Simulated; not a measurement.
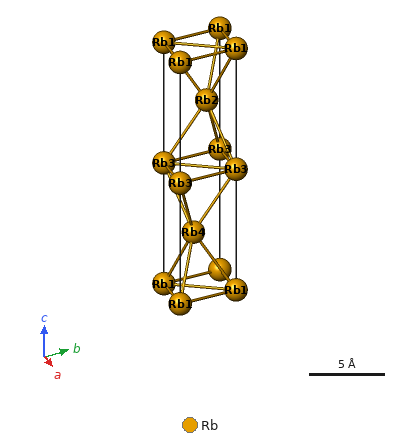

**Figure 1.** The input geometry (ball-and-stick view of the cell of the calculation, seen slightly off an axis; atoms are numbered from 1 in the order of the input). Near neighbours in the crystal (not all of them lie inside the picture): Rb has 12 Rb at 5.09 to 5.14 Å.

Single-point calculation, with input and output: Rb

The run: single-point calculation of Rb (P6₃/mmc, 4 atoms in the cell). Method and program: DFT r2SCAN, scalar-relativistic, plane waves, PAW, no spin polarisation.

The structure derives from a Materials Project entry. It belongs to a series of runs on one base structure; here: structure listed in a database for this formula (P6_3/mmc, No. 194). Figures and captions count atoms from 1; the log counts them from 0 in places.

**Input**
```yaml
crystal:
  lattice:
    - [5.0887797778, 0.0, 0.0]
    - [-2.5443898889, 4.4070125619, 0.0]
    - [0.0, 0.0, 16.88372588]
  atoms:
    - { symbol: Rb, position: [0.0, 0.0, 0.0] }
    - { symbol: Rb, position: [0.33333333, 0.66666667, 0.75] }
    - { symbol: Rb, position: [0.0, 0.0, 0.5] }
    - { symbol: Rb, position: [0.66666667, 0.33333333, 0.25] }
basis:
  ecutwfc: 500
kpoints:
  mp_grid: { grid: [6, 6, 1] }
hamiltonian:
  xc: r2scan
scf:
  occupations: { method: gaussian, width: 0.1 }
  lower_state_search: "off"
output:
  forces: true
  stress: true
  eigenvalues: true
```

Hardware: 1 thread of an x86-64 CPU, shared host.

**The program's output**
```
Engine: dft, x86_64-unknown-linux-gnu
Pseudopotentials: kind: paw
Pseudopotential: Rb, paw, valence charge 9, recommended cutoff 500 eV (meta_gga), Rb.paw
Functional definition: r2SCAN
  parameter k0 = 0.174
  parameter k1 = 0.065
  parameter a1 = 4.9479
  exchange = r2scan_x(k0 = k0, k1 = k1, a1 = a1)
  correlation = r2scan_c
Crystal: 4 atoms, lattice volume = 378.640 Å³
Basis set: ecut = 500 eV, 9673 PW (Γ), exchange–correlation on 160×160×500 points (64 copies of the dense FFT grid, shifted against one another)
Bands: 22, of which v1, the nominal top of the filled ones, is band 18 counted from 1 (17 counted from 0)
Symmetry: 24 space group operations
Space group: P63/mmc (ITA 194), of the structure as read, at distance tolerance 7.2e-5 Å
k-points: 7 of 36
Non-local potential: Rb, projectors of the file, l = 0: 3, l = 1: 2, l = 2: 2
PAW form: soft (Blöchl's): semilocal exchange-correlation on the pseudo side does not see the compensation charge
PAW frozen core: Rb, regenerated for the run's functional (the file was generated under x = pbe(κ = 0.804, μ = 0.2195149727645171), c = pbe(β = 0.06672455060314922))
PAW one-centre angular grid: Rb, 302 points (default); XC on 160 Gauss nodes
Initial density: superposition of atomic densities (neutral atoms: chi_scale 0, normalization atom), corrected by the library's trained network
Initial wavefunctions: pseudopotential atomic-orbital guess
Functional: x = r2scan, c = r2scan; τ floored in thin density (d = 2e-4 eV/Å³)
SCF iter   1: F=-13112.045999 eV  HF=-13112.032556 eV  |F-HF|=1.34e-2  |Δ(HF+E_count)|=         —  Δρ=2.24e-3  dr2=7.48e-3  dr2_τ=2.22e-3  ethr=1.77e-3  ⟨swp⟩=8.0  Hψ=793  notcnv=0
preconditioner: auto → Kerker (q_TF=auto, 1.843 Å⁻¹)  [metal: Δε(μ)=0.070 eV  Ē_g=1.761 eV  σ=0.100 eV  W_gap=0.34  n_scr=50 (ndim 8)  ℏωp=3.8 eV  f_vac=0.000  D(μ)=3.20/eV (n_scr^D=6)]
SCF iter   2: F=-13112.049864 eV  HF=-13112.044090 eV  |F-HF|=5.77e-3  |Δ(HF+E_count)|=   1.15e-2  Δρ=1.45e-3  dr2=3.19e-3  dr2_τ=2.96e-4  ethr=2.08e-5  ⟨swp⟩=2.0  Hψ=391  notcnv=0  defer=1
SCF iter   3: F=-13112.050469 eV  HF=-13112.050467 eV  |F-HF|=2.17e-6  |Δ(HF+E_count)|=   6.38e-3  Δρ=2.67e-4  dr2=3.04e-4  dr2_τ=7.99e-5  ethr=8.87e-6  ⟨swp⟩=2.0  Hψ=281  notcnv=0  defer=1
SCF iter   4: F=-13112.050520 eV  HF=-13112.050485 eV  |F-HF|=3.57e-5  |Δ(HF+E_count)|=   1.78e-5  Δρ=9.68e-5  dr2=1.00e-4  dr2_τ=2.99e-6  ethr=8.46e-7  ⟨swp⟩=2.9  Hψ=284  notcnv=0  defer=1
SCF iter   5: F=-13112.050532 eV  HF=-13112.050542 eV  |F-HF|=1.05e-5  |Δ(HF+E_count)|=   5.75e-5  Δρ=7.65e-5  dr2=1.86e-5  dr2_τ=5.57e-6  ethr=2.79e-7  ⟨swp⟩=2.9  Hψ=284  notcnv=0  defer=1
SCF iter   6: F=-13112.050496 eV  HF=-13112.050496 eV  |F-HF|=6.79e-7  |Δ(HF+E_count)|=   4.65e-5  Δρ=1.50e-5  dr2=7.83e-7  dr2_τ=2.13e-7  ethr=5.17e-8  ⟨swp⟩=2.7  Hψ=259  notcnv=0  defer=1
SCF iter   7: F=-13112.050497 eV  HF=-13112.050497 eV  |F-HF|=5.54e-8  |Δ(HF+E_count)|=   8.09e-7  Δρ=6.78e-6  dr2=7.79e-8  dr2_τ=4.02e-8  ethr=2.78e-10  ⟨swp⟩=6.9  Hψ=970  notcnv=0
SCF 1 converged in 7 iterations: F = -13112.050497 eV  dr2 = 7.79e-8
  greatest PAW one-centre occupation: 0.975 electrons in one spin orbital (limit 2), on the Rb atom at site 0 (counted from 0), in its partial waves of l = 0
```

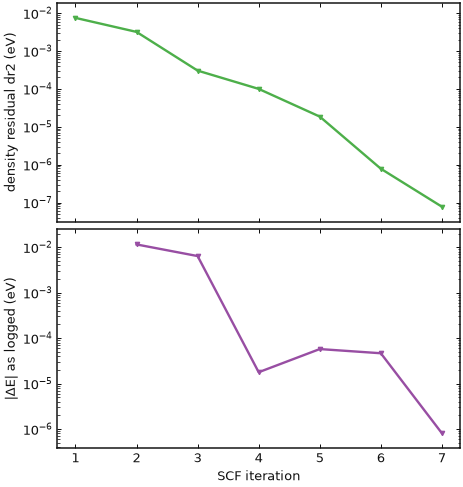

**Figure 2.** Convergence of the self-consistent field: density residual dr2 and size of the energy change against the SCF iteration. The residual falls at every step.

```
SCF converged after 7 iterations
Free energy (F): -13112.050497 eV
Harris-Foulkes:  -13112.050497 eV  (|F-HF|=5.54e-8)
Internal energy: -13112.034560 eV  (E = F + TS)
E sigma→0 (E₀):  -13112.042528 eV
Entropy (-TS):   -0.015937 eV (-3.984 meV/atom)
Fermi energy:    1.992125 eV
--- Per-component energies (eV) ---
  E_band       = -505.287021
  E_kinetic    = 764.986476
  E_local      = -2865.248596  (includes V_loc(G=0)·N_el)
  E_nonlocal   = 690.001925
  E_hartree    = 808.396643
  E_xc         = -492.006317
  E_vxc        = -594.913948  (∫ρ·V_xc dr)
  E_paw        = -10539.278808  (= ΣΔE_a)
  E_vpaw       = -150.074165  (= ΣTr[D̂ρ^β])
  E_aug_tail   = -0.000002  (compensation charges beyond the density's cutoff)
  E_vtau       = 33.172939  (kinetic-family band-sum trace: ∫τ·v_τ [+ j·A + Jᵃ·Aᵃ] dr)
  E_ewald      = -1478.298173
  E_core_change = -0.587710  (= ΣΔE_core)
  E_smearing   = -0.015937  (= −TS)
  E_closure    = -0.000000  (closes the sum)
  Σ components = -13112.050497   (vs F -13112.050497, Δ=0.00e0)
--- Forces (eV/Å), atoms counted from 1 ---
  atom   1  Rb    -0.00000000     0.00000000     0.00000000
  atom   2  Rb     0.00000000     0.00000000    -0.00000000
  atom   3  Rb    -0.00000000     0.00000000    -0.00000000
  atom   4  Rb     0.00000000    -0.00000000     0.00000000
  max |Σ_I F_I| component: 3.47e-18 eV/Å
--- Stress (GPa, compression-positive) ---
        0.131070      -0.000000       0.000000
       -0.000000       0.131070      -0.000000
        0.000000      -0.000000      -0.235716
  P = ⅓ Tr σ = 0.0088 GPa (0.088 kbar)
--- Band table (eV; the first three rows and the last of 7) ---
  k-point 0: bands = ["-28.2880", "-28.2869", "-28.2856", "-28.2845", "-11.8477", "-11.8084", "-11.8057", "-11.7772", "-11.7772", "-11.7721", "-11.7721", "-11.7718", "-11.7718", "-11.7667", "-11.7667", "-11.7655", "-0.2125", "0.4639", "0.4660", "2.0593", "2.3380", "4.2649"]
  k-point 1: bands = ["-28.2872", "-28.2863", "-28.2850", "-28.2841", "-11.8404", "-11.8115", "-11.8097", "-11.7935", "-11.7858", "-11.7834", "-11.7823", "-11.7815", "-11.7761", "-11.7758", "-11.7696", "-11.7679", "0.0707", "0.7280", "0.7300", "2.3552", "2.4528", "4.2706"]
  k-point 2: bands = ["-28.2855", "-28.2851", "-28.2838", "-28.2833", "-11.8354", "-11.8354", "-11.8243", "-11.8203", "-11.8202", "-11.7921", "-11.7919", "-11.7874", "-11.7842", "-11.7838", "-11.7758", "-11.7748", "0.8675", "1.4586", "1.4603", "2.7973", "3.0821", "3.3907"]
  k-point 6: bands = ["-28.2841", "-28.2841", "-28.2828", "-28.2828", "-11.8331", "-11.8276", "-11.8276", "-11.8275", "-11.8275", "-11.8197", "-11.8107", "-11.8107", "-11.7943", "-11.7885", "-11.7885", "-11.7807", "2.5944", "2.5944", "2.6614", "2.9748", "2.9748", "3.0993"]
```

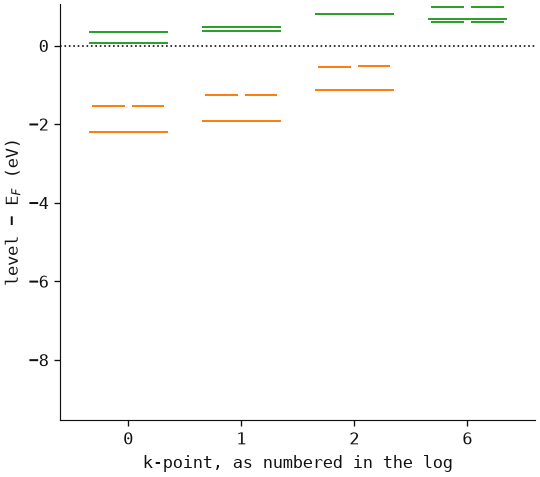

**Figure 3.** Kohn–Sham levels near the Fermi level (dotted) at the few k-points that the log prints; levels within 0.02 eV of each other stand side by side. The system is metallic on the full mesh.

**Results in brief**

```csv
quantity,value
outcome,converged
space group (tolerance 0.01 Å),P6₃/mmc (194)
electrons treated,36
free energy,−13112.0505 eV
Fermi energy,1.992 eV
gap on the k-point mesh,none (metallic)
pressure,0.01 GPa
largest force (length of the vector),under 0.001 eV/Å
wall time,24 s
peak memory,1.3 GiB
```
